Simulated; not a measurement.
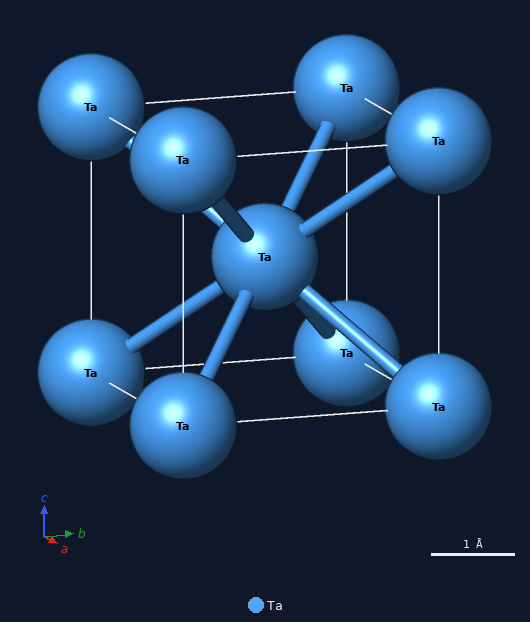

*The structure (ball-and-stick view of the cell 2 times as large as that of the calculation, set on its symmetry axes, seen slightly off an axis).*

Near neighbours in the crystal (not all of them lie inside the picture): Ta has 8 Ta at 2.86 Å.

## Single-point calculation of Ta

System: Ta (Im-3m, 1 atom in the cell).
Method: DFT, PBE, plane waves, PAW, Ueff = 4 eV on Ta d, no spin polarisation.

The structure derives from a Materials Project entry.

**The input**
```yaml
crystal:
  lattice:
    - [-1.6539850869, 1.6539850869, 1.6539850869]
    - [1.6539850869, -1.6539850869, 1.6539850869]
    - [1.6539850869, 1.6539850869, -1.6539850869]
  atoms:
    - { symbol: Ta, position: [0.0, 0.0, 0.0] }
basis:
  ecutwfc: 420
kpoints:
  mp_grid: { grid: [18, 18, 18] }
hamiltonian:
  xc: pbe
  hubbard: { sites: [{ species: Ta, l: d, u_eff: 4.0 }], double_counting: fll }
scf:
  occupations: { method: gaussian, width: 0.1 }
  algorithm: direct_min
output:
  forces: true
  eigenvalues: true
  stress: true
```

Run as:
```bash
dft run input.yaml --threads 1 --pin off --max-ram 2560MiB --backend cpu --events-out ev --progress --plain --runs-dir out
```

**Log**
```
Ta: projections on atomic orbitals take those of the free atom [Kr 4d10 4f14] 5s2 5p6 5d3 6s2, of charge +0.00 (hamiltonian.pseudopotentials.projection_atoms); the dataset's partial waves leave at most 6.0e-5 of an orbital's norm unspanned inside its sphere
Engine: dft, x86_64-unknown-linux-gnu
Pseudopotentials: kind: paw
Pseudopotential: Ta, paw, valence charge 13, recommended cutoff 420 eV (normal), Ta.paw
Functional definition: PBE
  parameter kappa = 0.804
  parameter beta = 0.06672455060314922
  exchange = pbe_x(kappa = kappa, mu = beta*pi^2/3)
  correlation = pbe_c(beta = beta)
davidson cushion auto → off  (block headroom 4 ≥ Hubbard manifold empty extent 4; pin scf.eigensolver.cushion to override)
Crystal: 1 atoms, lattice volume = 18.099 Å³
Basis set: ecut = 420 eV, 369 PW (Γ), exchange–correlation on 40×40×40 points (8 copies of the dense FFT grid, shifted against one another)
Bands: 11, of which v1, the nominal top of the filled ones, is band 7 counted from 1 (6 counted from 0)
Symmetry: 48 space group operations
Space group: Im-3m (ITA 229), of the structure as read, at distance tolerance 2.6e-5 Å
k-points: 195 of 5832
Non-local potential: Ta, projectors of the file, l = 0: 3, l = 1: 2, l = 2: 2, l = 3: 1
PAW form: soft (Blöchl's): semilocal exchange-correlation on the pseudo side does not see the compensation charge
PAW one-centre angular grid: Ta, 590 points (default); XC on 64 Gauss nodes
Initial density: superposition of atomic densities (chi_scale 0.1, normalization cell)
Initial wavefunctions: pseudopotential atomic-orbital guess
Functional: x = pbe(κ = 0.804, μ = 0.2195149727645171), c = pbe(β = 0.06672455060314922)
iter 1 solved again at ethr=3.02e-3 eV; its pass at ethr=1.00e-1 eV (dr2=3.93e-1 eV) is discarded
SCF iter   1: F=—  HF=-9927.303302 eV  |F-HF|=—  |Δ(HF+E_count)|=         —  Δρ=4.74e-2  dr2=3.97e-1  ethr=3.02e-3  ⟨swp⟩=2.8  Hψ=10445  notcnv=0
preconditioner: auto → none  [metal: Δε(μ)=0.004 eV  Ē_g=8.343 eV  σ=0.100 eV  W_gap=0.02  n_scr=0 (ndim 8)  ℏωp=19.5 eV  f_vac=0.000  D(μ)=1.01/eV (n_scr^D=12)]
SCF iter   2: F=—  HF=-9927.453766 eV  |F-HF|=—  |Δ(HF+E_count)|=   1.50e-1  Δρ=1.49e-2  dr2=4.44e-2  ethr=3.02e-3  ⟨swp⟩=3.3  Hψ=6132  notcnv=0  defer=8
iter 3 solved again at ethr=1.10e-6 eV; its pass at ethr=3.42e-4 eV (dr2=1.43e-4 eV) is discarded
SCF iter   3: F=—  HF=-9927.431499 eV  |F-HF|=—  |Δ(HF+E_count)|=   2.23e-2  Δρ=1.03e-3  dr2=1.88e-4  ethr=1.10e-6  ⟨swp⟩=3.8  Hψ=8375  notcnv=0  defer=2
SCF iter   4: F=-9927.431457 eV  HF=-9927.431457 eV  |F-HF|=1.08e-8  |Δ(HF+E_count)|=   4.13e-5  Δρ=1.34e-5  dr2=5.69e-9  ethr=1.10e-6  ⟨swp⟩=2.0  Hψ=3434  notcnv=0  defer=1
the search or the solves at the SCF's close seem to have found levels that the self-consistency loop had missed (the run counts 4). By its estimate they hold under 1e-12 electrons; where the run keeps them, the occupations were computed again with them
SCF 1 converged in 4 iterations: F = -9927.431457 eV  dr2 = 5.69e-9
  Residual-converged pass: ⟨swp⟩=4.0  Hψ=5163  notcnv=0  max |occ|·‖R‖ = 6.6e-6 eV (tolerance 6.7e-6 eV)  dr2=7.40e-9  dr2_onsite=2.60e-9  max |Δocc| = 5.8e-8
  greatest PAW one-centre occupation: 0.999 electrons in one spin orbital (limit 2), on the Ta atom at site 0 (counted from 0), in its partial waves of l = 0
```

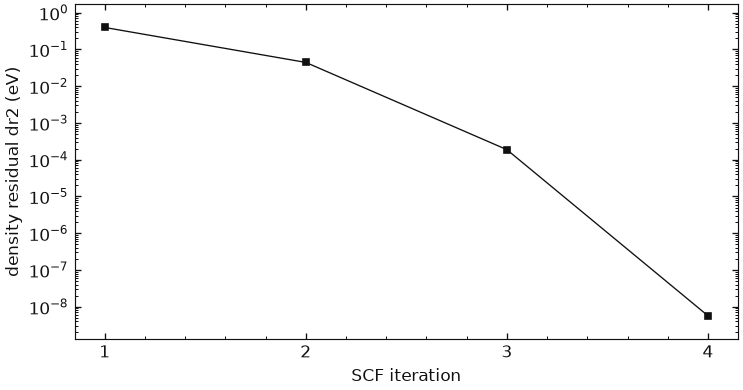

*Convergence of the self-consistent field: density residual dr2 against the SCF iteration.*

The residual falls at every step.

```
SCF converged after 4 iterations
Stability not checked: this state was not tested for a lower state beside it, because a direct minimisation reached the state, and no test of it is asked (direct_minimisation; see scf.lower_state_search)
Free energy (F): -9927.431457 eV
Harris-Foulkes:  -9927.431457 eV  (|F-HF|=1.08e-8)
Internal energy: -9927.424699 eV  (E = F + TS)
E sigma→0 (E₀):  -9927.428078 eV
Entropy (-TS):   -0.006758 eV (-6.758 meV/atom)
Fermi energy:    18.774082 eV
--- Per-component energies (eV) ---
  E_band       = -103.501997
  E_kinetic    = 365.906927
  E_local      = -549.798201  (includes V_loc(G=0)·N_el)
  E_nonlocal   = 14.742977
  E_hartree    = 190.648793
  E_xc         = -218.501297
  E_vxc        = -204.100777  (∫ρ·V_xc dr)
  E_hubbard    = 4.803251  (on-site DFT+U / exact-exchange correction)
  E_vhub       = 1.390693  (the Hubbard potential's part of the band-sum identity)
  E_paw        = -8396.608724  (= ΣΔE_a)
  E_vpaw       = -112.940650  (= ΣTr[D̂ρ^β])
  E_aug_tail   = 0.000125  (compensation charges beyond the density's cutoff)
  E_ewald      = -1338.618551
  E_smearing   = -0.006758  (= −TS)
  E_closure    = 0.000000  (closes the sum)
  Σ components = -9927.431457   (vs F -9927.431457, Δ=0.00e0)
--- Forces (eV/Å), atoms counted from 1 ---
  atom   1  Ta     0.00000000    -0.00000000     0.00000000
  max |Σ_I F_I| component: 4.08e-30 eV/Å
--- Stress (GPa, compression-positive) ---
        5.158366      -0.000000       0.000000
        0.000000       5.158366       0.000000
        0.000000      -0.000000       5.158366
  P = ⅓ Tr σ = 5.1584 GPa (51.584 kbar)
--- Band table (eV; the first three rows and the last of 195) ---
  k-point 0: bands = ["-48.5751", "-14.5267", "-14.5267", "-14.5267", "10.6561", "19.4798", "19.4798", "19.4798", "23.0863", "23.0863", "33.1396"]
  k-point 1: bands = ["-48.5717", "-14.5644", "-14.5383", "-14.5269", "10.7931", "19.3899", "19.4550", "19.6142", "22.9348", "23.0854", "33.2647"]
  k-point 2: bands = ["-48.5617", "-14.6721", "-14.5716", "-14.5274", "11.1911", "19.1423", "19.3542", "20.0134", "22.6127", "23.0909", "33.5818"]
  k-point 194: bands = ["-48.3774", "-15.3336", "-15.3336", "-15.3336", "15.3268", "15.3268", "25.5432", "25.5432", "25.5432", "27.0995", "27.0995"]
Occupation matrices written to [file]
```

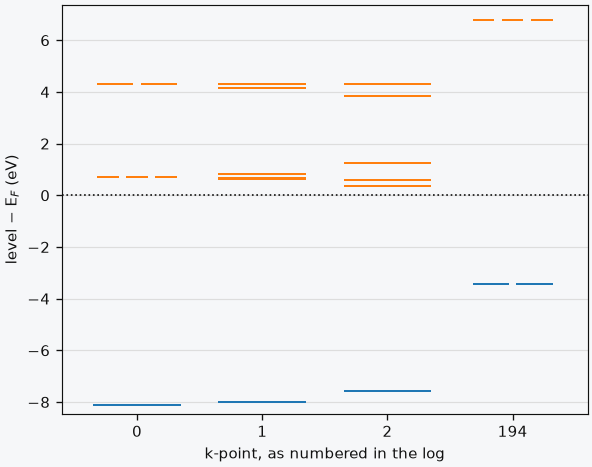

*Kohn–Sham levels near the Fermi level (dotted) at the few k-points that the log prints; levels within 0.02 eV of each other stand side by side.*

The system is metallic on the full mesh.

**Results in brief**

| quantity | value |
| --- | --- |
| outcome | converged |
| space group (tolerance 0.01 Å) | Im-3m (229) |
| electrons treated | 13 |
| free energy | −9927.4315 eV |
| Fermi energy | 18.774 eV |
| gap on the k-point mesh | none (metallic) |
| pressure | 5.16 GPa |
| largest force (length of the vector) | under 0.001 eV/Å |
| hardware | 1 thread of Intel Xeon @ 2.50GHz (Skylake/Cascade Lake), 32 GiB of memory available, shared host |
| wall time | 7.5 s |
| peak memory | 0.42 GiB |

**Notes**

Settings chosen away from the usual ones: scf.algorithm set to direct_min; hamiltonian.hubbard set to {"sites": [{"species": "Ta", "l": "d", "u_eff": 4.0}], "double_counting": "fll"}. Spin–orbit coupling is left out, which matters for Ta. The cell is under a pressure of 5.2 GPa at this level, so it is not at its equilibrium volume.
